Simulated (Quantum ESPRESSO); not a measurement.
## BeS: deformation potentials from strained cells

Aim: how do the band edges of BeS move and split under small strains?

Main program and level: Quantum ESPRESSO 7.5; DFT PBEsol, scalar-relativistic, plane waves, PseudoDojo norm-conserving pseudopotentials.

The database entry behind the starting cell differs from later determinations by our own check (0.1 to 0.3 % short, probably kX units), so it need not match the best structure at ambient conditions.

**1. Starting point**

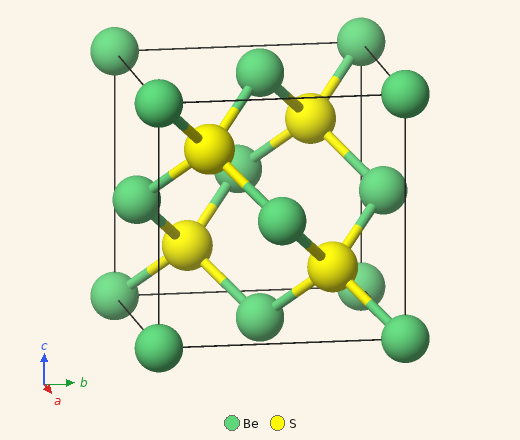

The cell as given, slightly off an axis (beryllium green, sulfur yellow). This picture shows the conventional cell, with its axes. Bonds to atoms that aren't drawn are left out. Some periodic images of atoms are drawn too.

**2. Ground state**

The self-consistent density of the unstrained cell, on which its band runs build.

Input file scf.in:

```
 &control
    calculation='scf',
    prefix='x',
    outdir='./tmp',
    pseudo_dir='./pseudo',
    tprnfor=.true.,
    tstress=.true.,
 /
 &system
    ibrav=0,
    nat=2,
    ntyp=2,
    ecutwfc=88.0,
    occupations='fixed',
    nbnd=7,
 /
 &electrons
    conv_thr=1.0d-12,
    mixing_beta=0.7,
    electron_maxstep=100,
 /
ATOMIC_SPECIES
 Be      9.0122  Be.upf
 S      32.0600  S.upf
CELL_PARAMETERS angstrom
     0.000000000    2.425000000    2.425000000
     2.425000000    0.000000000    2.425000000
     2.425000000    2.425000000    0.000000000
ATOMIC_POSITIONS crystal
 Be     0.000000000   0.000000000   0.000000000
 S      0.750000000   0.750000000   0.750000000
K_POINTS automatic
 8 8 8 0 0 0
```

On the command line:

```bash
$ OMP_NUM_THREADS=1 mpirun -n 4 pw.x -nk 4 -in scf.in > scf.out
```

Output:

```text
Program PWSCF v.7.5

     This program is part of the open-source Quantum ESPRESSO suite
     for quantum simulation of materials; please cite
         "P. Giannozzi et al., J. Phys.:Condens. Matter 21 395502 (2009);
         "P. Giannozzi et al., J. Phys.:Condens. Matter 29 465901 (2017);
         "P. Giannozzi et al., J. Chem. Phys. 152 154105 (2020);
     in publications or presentations arising from this work. More details at

     Message from routine setup:
[...]
Total force =     0.000000     Total SCF correction =     0.000000

     Computing stress (Cartesian axis) and pressure

          total   stress  (Ry/bohr**3)                   (kbar)     P=       -6.21
  -0.00004221  -0.00000000  -0.00000000           -6.21       -0.00       -0.00
  -0.00000000  -0.00004221  -0.00000000           -0.00       -6.21       -0.00
  -0.00000000  -0.00000000  -0.00004221           -0.00       -0.00       -6.21

     Writing all to output data dir ./tmp/x.save/ :
     XML data file, charge density, pseudopotentials, collected wavefunctions

   JOB DONE.
[key lines of the parts left out:]
!    total energy              =     -49.96154785 Ry
convergence has been achieved in  10 iterations
```

Wall time 3.9 s (4 MPI ranks of Intel Xeon Platinum 8488C (Sapphire Rapids), shared host); peak memory 0.08 GiB.

Numbers from this step:

```
free energy                  : -679.7615 eV
energy per atom              : -339.8807 eV
volume per atom              : 14.26 Å³
pressure                     : -0.621 GPa
gap on the ground-state mesh : 2.930 eV
```

At this level the gap is 2.93 eV on the k-mesh of the self-consistent run, which can miss the band edges.

**3. Curvature at the band edges**

Central differences along 13 directions give the curvature at each extremum. Two step lengths are used, which the caption names.

Input file bands.in:

```
 &control
  verbosity = 'high'
    calculation='bands',
    prefix='x',
    outdir='./tmp',
    pseudo_dir='./pseudo',
 /
 &system
  nbnd = 13
    ibrav=0,
    nat=2,
    ntyp=2,
    ecutwfc=88.0,
    occupations='fixed',
 /
 &electrons
  diago_full_acc = .true.
  diago_thr_init = 1.0d-9
    conv_thr=1.0d-12,
    mixing_beta=0.7,
    electron_maxstep=100,
 /
ATOMIC_SPECIES
 Be      9.0122  Be.upf
 S      32.0600  S.upf
CELL_PARAMETERS angstrom
     0.000000000    2.425000000    2.425000000
     2.425000000    0.000000000    2.425000000
     2.425000000    2.425000000    0.000000000
ATOMIC_POSITIONS crystal
 Be     0.000000000   0.000000000   0.000000000
 S      0.750000000   0.750000000   0.750000000
K_POINTS crystal
 106
   0.000000000 -0.500000000 -0.500000000 1
   0.000000000 -0.484561971 -0.484561971 1
   0.015438029 -0.500000000 -0.484561971 1
   0.015438029 -0.484561971 -0.500000000 1
   0.010916335 -0.489083665 -0.478167329 1
  -0.010916335 -0.489083665 -0.500000000 1
   0.010916335 -0.478167329 -0.489083665 1
  -0.010916335 -0.500000000 -0.489083665 1
      [... 98 more points cut here ...]
```

On the command line:

```bash
$ OMP_NUM_THREADS=1 mpirun -n 4 pw.x -nk 4 -in bands.in > bands.out
```

Output:

```text
[banner, memory and clock lines left out]
Program PWSCF v.7.5

     Atomic positions and unit cell read from directory:
     ./tmp/x.save/

     Message from routine setup:
     using ibrav=0 with symmetry is DISCOURAGED, use correct ibrav instead

     G-vector sticks info

     bravais-lattice index     =            0
     lattice parameter (alat)  =       6.4808  a.u.
     unit-cell volume          =     192.4695 (a.u.)^3
     number of atoms/cell      =            2
     number of atomic types    =            2
     number of electrons       =        10.00
[...]
k =-0.7071 0.0218-0.0000 (  2698 PWs)   bands (ev):

   -92.5806  -6.0366   0.4393   2.8195   2.8200   8.4481  10.3103  18.1672
    18.1694  20.8428  21.3771  22.0573  22.1402

          k =-0.7071 0.0000 0.0218 (  2698 PWs)   bands (ev):

   -92.5806  -6.0366   0.4393   2.8195   2.8200   8.4481  10.3103  18.1672
    18.1694  20.8428  21.3771  22.0573  22.1402

     [... levels at further points cut ...]
          k = 0.0095-0.0095-0.0095 (  2718 PWs)   bands (ev):

   -92.5806  -8.2125   5.4787   5.4937   5.4937  11.0775  11.0961  11.0961
    11.2345  18.0828  18.0828  20.2185  21.8519

     XML data file, pseudopotentials, collected wavefunctions
```

Elapsed: 9.9 s, on 4 MPI ranks; peak memory 0.08 GiB; 39 s of CPU time.

This step gave:

| Item | Value |
| --- | --- |
| gap | 2.930 eV |
| least direct gap at the extrema | 5.595 eV |

Principal masses from central differences at 0.008 and 0.03 1/Å; none where several bands meet, where no mass tensor could be fitted or where the gap at the point is too small for a parabola; 0.04 and 0.08 1/Å away from Γ, extrapolated to zero step, since the plane-wave count jumps with k. Band extrema:

| band | point | k1 | k2 | k3 | valleys in the zone | degeneracy | E - E_VBM (eV) | direct gap there (eV) | m1 (m_e) | m2 (m_e) | m3 (m_e) | DOS mass of one valley (m_e) | conductivity mass (m_e) | non-parabolicity (1/eV) |
| --- | --- | --- | --- | --- | --- | --- | --- | --- | --- | --- | --- | --- | --- | --- |
| conduction | X | 0 | 0.5 | 0.5 | 3 | 1 | 2.93 | 5.598 | 0.281 | 0.281 | 0.799 | 0.398 | 0.359 | - |
| valence | Γ | 0 | 0 | 0 | 1 | 3 | 0 | 5.595 | - | - | - | - | - | - |

The refined gap is 2.930 eV, within a few meV of the value on the ground-state mesh. The valence top is threefold here, which spin–orbit coupling would split.

**4. Ground state of the strained cell: uniform, +1 %**

Uniform scaling of the cell gives the volume potentials and the stiffness against it.

The cell differs from the one that the last finished run ended in (a 3.429 → 3.464 Å, b 3.429 → 3.464 Å, c 3.429 → 3.464 Å).

scf.in, as its differences from that of step 2:

```diff
@@ -17,3 +17,3 @@
  &electrons
-    conv_thr=1.0d-12,
+    conv_thr=1.0d-10,
     mixing_beta=0.7,
@@ -25,5 +25,5 @@
 CELL_PARAMETERS angstrom
-     0.000000000    2.425000000    2.425000000
-     2.425000000    0.000000000    2.425000000
-     2.425000000    2.425000000    0.000000000
+     0.000000000    2.449250000    2.449250000
+     2.449250000    0.000000000    2.449250000
+     2.449250000    2.449250000    0.000000000
 ATOMIC_POSITIONS crystal
@@ -32,2 +32,2 @@
 K_POINTS automatic
- 8 8 8 0 0 0
+ 6 6 6 0 0 0
```

On the command line:

```bash
$ OMP_NUM_THREADS=1 mpirun -n 4 pw.x -nk 4 -in scf.in > scf.out
```

Output:

```text
[banner, memory and clock lines left out]
Program PWSCF v.7.5

     Message from routine setup:
     using ibrav=0 with symmetry is DISCOURAGED, use correct ibrav instead

     G-vector sticks info

     bravais-lattice index     =            0
     lattice parameter (alat)  =       6.5456  a.u.
     unit-cell volume          =     198.3015 (a.u.)^3
     number of atoms/cell      =            2
     number of atomic types    =            2
     number of electrons       =        10.00
[...]
atom    2 type  2   force =     0.00000000   -0.00000000    0.00000000

     Total force =     0.000000     Total SCF correction =     0.000000

     Computing stress (Cartesian axis) and pressure

          total   stress  (Ry/bohr**3)                   (kbar)     P=      -32.61
  -0.00022170   0.00000000  -0.00000000          -32.61        0.00       -0.00
   0.00000000  -0.00022170   0.00000000            0.00      -32.61        0.00
  -0.00000000   0.00000000  -0.00022170           -0.00        0.00      -32.61

     XML data file, charge density, pseudopotentials, collected wavefunctions
[key lines of the parts left out:]
!    total energy              =     -49.96056376 Ry
convergence has been achieved in   9 iterations
```

The job ended after 2.8 s (4 MPI ranks; peak memory 0.27 GiB; 10 s of CPU time).

A gap read on the k-mesh alone can miss the band edges.

**5. Strained cell: uniform, +1 %**

The levels at the band extrema in this cell.

Input file bands.in:

```
 &control
  verbosity = 'high'
    calculation='bands',
    prefix='x',
    outdir='./tmp',
    pseudo_dir='./pseudo',
 /
 &system
  nbnd = 13
    ibrav=0,
    nat=2,
    ntyp=2,
    ecutwfc=88.0,
    occupations='fixed',
 /
 &electrons
  diago_full_acc = .true.
  diago_thr_init = 1.0d-9
    conv_thr=1.0d-10,
    mixing_beta=0.7,
    electron_maxstep=100,
 /
ATOMIC_SPECIES
 Be      9.0122  Be.upf
 S      32.0600  S.upf
CELL_PARAMETERS angstrom
     0.000000000    2.449250000    2.449250000
     2.449250000    0.000000000    2.449250000
     2.449250000    2.449250000    0.000000000
ATOMIC_POSITIONS crystal
 Be     0.000000000   0.000000000   0.000000000
 S      0.750000000   0.750000000   0.750000000
K_POINTS crystal
 4
   0.000000000  0.500000000  0.500000000 1
   0.500000000  0.000000000  0.500000000 1
   0.500000000  0.500000000  0.000000000 1
   0.000000000  0.000000000  0.000000000 1
```

On the command line:

```bash
$ OMP_NUM_THREADS=1 mpirun -n 4 pw.x -nk 4 -in bands.in > bands.out
```

Output:

```text
[banner, memory and clock lines left out]
Program PWSCF v.7.5

     Atomic positions and unit cell read from directory:
     ./tmp/x.save/

     Message from routine setup:
     using ibrav=0 with symmetry is DISCOURAGED, use correct ibrav instead

     G-vector sticks info

     bravais-lattice index     =            0
     lattice parameter (alat)  =       6.5456  a.u.
     unit-cell volume          =     198.3015 (a.u.)^3
     number of atoms/cell      =            2
     number of atomic types    =            2
     number of electrons       =        10.00
[...]
17.6130  20.1623  21.0259  21.5550  21.5550

          k = 0.0000 0.7071 0.0000 (  2778 PWs)   bands (ev):

   -93.0142  -6.2906   0.2434   2.5877   2.5877   8.1477   9.9735  17.6130
    17.6130  20.1623  21.0259  21.5550  21.5550

          k = 0.0000 0.0000 0.7071 (  2778 PWs)   bands (ev):

   -93.0142  -6.2906   0.2434   2.5877   2.5877   8.1477   9.9735  17.6130
    17.6130  20.1623  21.0259  21.5550  21.5550

          k = 0.0000 0.0000 0.0000 (  2733 PWs)   bands (ev):

   -93.0142  -8.3589   5.1543   5.1543   5.1543  10.6144  10.7597  10.7597
    10.7597  17.6976  17.6976  19.6430  21.3586

     XML data file, pseudopotentials, collected wavefunctions
```

Run time: 1.7 s. Hardware: 4 MPI ranks; peak memory 0.27 GiB; 6 s of CPU time.

From the highest filled level of the list; bands 1 to 5 are filled. Levels at the listed points:

| k1 | k2 | k3 | band 3 (eV) | band 4 (eV) | band 5 (eV) | band 6 (eV) | band 7 (eV) | band 8 (eV) |
| --- | --- | --- | --- | --- | --- | --- | --- | --- |
| 0 | 0.5 | 0.5 | -4.911 | -2.567 | -2.567 | 2.993 | 4.819 | 12.46 |
| 0.5 | 0 | 0.5 | -4.911 | -2.567 | -2.567 | 2.993 | 4.819 | 12.46 |
| 0.5 | 0.5 | 0 | -4.911 | -2.567 | -2.567 | 2.993 | 4.819 | 12.46 |
| 0 | 0 | 0 | 0 | 0 | 0 | 5.46 | 5.605 | 5.605 |

**6. Ground state of the strained cell: uniform, -1 %**

The same strain reversed: the difference of the two runs gives the linear term.

The cell differs from the one that the last finished run ended in (a 3.464 → 3.395 Å, b 3.464 → 3.395 Å, c 3.464 → 3.395 Å).

scf.in, as its differences from that of step 4:

```diff
@@ -25,5 +25,5 @@
 CELL_PARAMETERS angstrom
-     0.000000000    2.449250000    2.449250000
-     2.449250000    0.000000000    2.449250000
-     2.449250000    2.449250000    0.000000000
+     0.000000000    2.400750000    2.400750000
+     2.400750000    0.000000000    2.400750000
+     2.400750000    2.400750000    0.000000000
 ATOMIC_POSITIONS crystal
```

On the command line:

```bash
$ OMP_NUM_THREADS=1 mpirun -n 4 pw.x -nk 4 -in scf.in > scf.out
```

Output:

```text
[banner, memory and clock lines left out]
Program PWSCF v.7.5

     Message from routine setup:
     using ibrav=0 with symmetry is DISCOURAGED, use correct ibrav instead

     G-vector sticks info

     bravais-lattice index     =            0
     lattice parameter (alat)  =       6.4159  a.u.
     unit-cell volume          =     186.7529 (a.u.)^3
     number of atoms/cell      =            2
     number of atomic types    =            2
     number of electrons       =        10.00
[...]
atom    2 type  2   force =     0.00000000    0.00000000    0.00000000

     Total force =     0.000000     Total SCF correction =     0.000000

     Computing stress (Cartesian axis) and pressure

          total   stress  (Ry/bohr**3)                   (kbar)     P=       24.54
   0.00016684   0.00000000   0.00000000           24.54        0.00        0.00
   0.00000000   0.00016684  -0.00000000            0.00       24.54       -0.00
   0.00000000   0.00000000   0.00016684            0.00        0.00       24.54

     XML data file, charge density, pseudopotentials, collected wavefunctions
[key lines of the parts left out:]
!    total energy              =     -49.96097725 Ry
convergence has been achieved in   8 iterations
```

It took 2.6 s on 4 MPI ranks; peak memory 0.27 GiB.

The run ends at a pressure of 2.45 GPa.

**7. Strained cell: uniform, -1 %**

bands.in, as its differences from that of step 5:

```diff
@@ -26,5 +26,5 @@
 CELL_PARAMETERS angstrom
-     0.000000000    2.449250000    2.449250000
-     2.449250000    0.000000000    2.449250000
-     2.449250000    2.449250000    0.000000000
+     0.000000000    2.400750000    2.400750000
+     2.400750000    0.000000000    2.400750000
+     2.400750000    2.400750000    0.000000000
 ATOMIC_POSITIONS crystal
```

On the command line:

```bash
$ OMP_NUM_THREADS=1 mpirun -n 4 pw.x -nk 4 -in bands.in > bands.out
```

Output:

```text
[banner, memory and clock lines left out]
Program PWSCF v.7.5

     Atomic positions and unit cell read from directory:
     ./tmp/x.save/

     Message from routine setup:
     using ibrav=0 with symmetry is DISCOURAGED, use correct ibrav instead

     G-vector sticks info

     bravais-lattice index     =            0
     lattice parameter (alat)  =       6.4159  a.u.
     unit-cell volume          =     186.7529 (a.u.)^3
     number of atoms/cell      =            2
     number of atomic types    =            2
     number of electrons       =        10.00
[...]
18.7863  21.6631  21.9660  22.6330  22.6330

          k = 0.0000 0.7071 0.0000 (  2586 PWs)   bands (ev):

   -92.1373  -5.7698   0.6382   3.0817   3.0817   8.7160  10.6229  18.7863
    18.7863  21.6631  21.9660  22.6330  22.6330

          k = 0.0000 0.0000 0.7071 (  2586 PWs)   bands (ev):

   -92.1373  -5.7698   0.6382   3.0817   3.0817   8.7160  10.6229  18.7863
    18.7863  21.6631  21.9660  22.6330  22.6330

          k = 0.0000 0.0000 0.0000 (  2637 PWs)   bands (ev):

   -92.1374  -8.0620   5.8565   5.8565   5.8565  11.4345  11.4345  11.4345
    11.8172  18.5085  18.5085  20.8160  22.3640

     XML data file, pseudopotentials, collected wavefunctions
```

Elapsed: 1.6 s, on 4 MPI ranks; peak memory 0.27 GiB; 5.8 s of CPU time.

From the highest filled level of the list; bands 1 to 5 are filled. Levels at the listed points:

```
 k1   k2   k3  band 3 (eV)  band 4 (eV)  band 5 (eV)  band 6 (eV)  band 7 (eV)  band 8 (eV)
  0  0.5  0.5       -5.218       -2.775       -2.775         2.86        4.766        12.93
0.5    0  0.5       -5.218       -2.775       -2.775         2.86        4.766        12.93
0.5  0.5    0       -5.218       -2.775       -2.775         2.86        4.766        12.93
  0    0    0            0            0            0        5.578        5.578        5.578
```

**8. Ground state of the strained cell: along z, +1 %**

A stretch along z lowers the symmetry: it can split degenerate edges and shift valleys on the z axis against those on x and y.

The cell differs from the one that the last finished run ended in (a 3.395 → 3.447 Å, b 3.395 → 3.447 Å, c 3.395 → 3.429 Å, γ 60.0 → 59.7°).

scf.in, as its differences from that of step 6:

```diff
@@ -25,5 +25,5 @@
 CELL_PARAMETERS angstrom
-     0.000000000    2.400750000    2.400750000
-     2.400750000    0.000000000    2.400750000
-     2.400750000    2.400750000    0.000000000
+     0.000000000    2.425000000    2.449250000
+     2.425000000    0.000000000    2.449250000
+     2.425000000    2.425000000    0.000000000
 ATOMIC_POSITIONS crystal
```

On the command line:

```bash
$ OMP_NUM_THREADS=1 mpirun -n 4 pw.x -nk 4 -in scf.in > scf.out
```

Output:

```text
[banner, memory and clock lines left out]
Program PWSCF v.7.5

     Message from routine setup:
     using ibrav=0 with symmetry is DISCOURAGED, use correct ibrav instead

     G-vector sticks info

     bravais-lattice index     =            0
     lattice parameter (alat)  =       6.5132  a.u.
     unit-cell volume          =     194.3942 (a.u.)^3
     number of atoms/cell      =            2
     number of atomic types    =            2
     number of electrons       =        10.00
[...]
atom    2 type  2   force =    -0.00000000    0.00000000   -0.00000000

     Total force =     0.000000     Total SCF correction =     0.000000

     Computing stress (Cartesian axis) and pressure

          total   stress  (Ry/bohr**3)                   (kbar)     P=      -15.10
  -0.00008113  -0.00000000  -0.00000000          -11.93       -0.00       -0.00
  -0.00000000  -0.00008113   0.00000000           -0.00      -11.93        0.00
  -0.00000000   0.00000000  -0.00014578           -0.00        0.00      -21.45

     XML data file, charge density, pseudopotentials, collected wavefunctions
[key lines of the parts left out:]
!    total energy              =     -49.96115589 Ry
convergence has been achieved in   9 iterations
```

Run time: 3.7 s. Hardware: 4 MPI ranks; peak memory 0.27 GiB; 14 s of CPU time.

The run ends at a pressure of -1.51 GPa.

**9. Strained cell: along z, +1 %**

bands.in, as its differences from that of step 7:

```diff
@@ -26,5 +26,5 @@
 CELL_PARAMETERS angstrom
-     0.000000000    2.400750000    2.400750000
-     2.400750000    0.000000000    2.400750000
-     2.400750000    2.400750000    0.000000000
+     0.000000000    2.425000000    2.449250000
+     2.425000000    0.000000000    2.449250000
+     2.425000000    2.425000000    0.000000000
 ATOMIC_POSITIONS crystal
```

On the command line:

```bash
$ OMP_NUM_THREADS=1 mpirun -n 4 pw.x -nk 4 -in bands.in > bands.out
```

Output:

```text
[banner, memory and clock lines left out]
Program PWSCF v.7.5

     Atomic positions and unit cell read from directory:
     ./tmp/x.save/

     Message from routine setup:
     using ibrav=0 with symmetry is DISCOURAGED, use correct ibrav instead

     G-vector sticks info

     bravais-lattice index     =            0
     lattice parameter (alat)  =       6.5132  a.u.
     unit-cell volume          =     194.3942 (a.u.)^3
     number of atoms/cell      =            2
     number of atomic types    =            2
     number of electrons       =        10.00
[...]
18.0173  20.6896  21.3017  21.8695  21.9563

          k = 0.0000 0.7107 0.0000 (  2714 PWs)   bands (ev):

   -92.7266  -6.1052   0.3946   2.7148   2.7302   8.3082  10.1560  17.9683
    18.0173  20.6896  21.3017  21.8695  21.9563

          k = 0.0000 0.0000 0.7036 (  2730 PWs)   bands (ev):

   -92.7266  -6.1517   0.3264   2.8014   2.8014   8.3847  10.2480  17.9963
    17.9963  20.5654  21.3588  21.8980  21.8980

          k = 0.0000 0.0000 0.0000 (  2733 PWs)   bands (ev):

   -92.7266  -8.2618   5.3467   5.4004   5.4004  10.9770  10.9770  10.9899
    11.0054  17.8536  18.0688  20.0272  21.4820

     XML data file, pseudopotentials, collected wavefunctions
```

It took 1.7 s on 4 MPI ranks; peak memory 0.27 GiB.

From the highest filled level of the list; bands 1 to 5 are filled. Levels at the listed points:

```
 k1   k2   k3  band 3 (eV)  band 4 (eV)  band 5 (eV)  band 6 (eV)  band 7 (eV)  band 8 (eV)
  0  0.5  0.5       -5.006       -2.686        -2.67        2.908        4.756        12.57
0.5    0  0.5       -5.006       -2.686        -2.67        2.908        4.756        12.57
0.5  0.5    0       -5.074       -2.599       -2.599        2.984        4.848         12.6
  0    0    0      -0.0538            0            0        5.577        5.577         5.59
```

[end of part 1 of 2]

[Launcher and loader lines and one remark on files are left out of these logs.]

[Logs are printed without paths, hosts, clocks, repeated set-up lines and the standing remarks that a program may print on its own settings, such as how far it seeks lower states.]

[Hosts, paths, dates, database ids (printed as entryN), source tags and the programs' standing remarks are cut or masked in the printed files.]
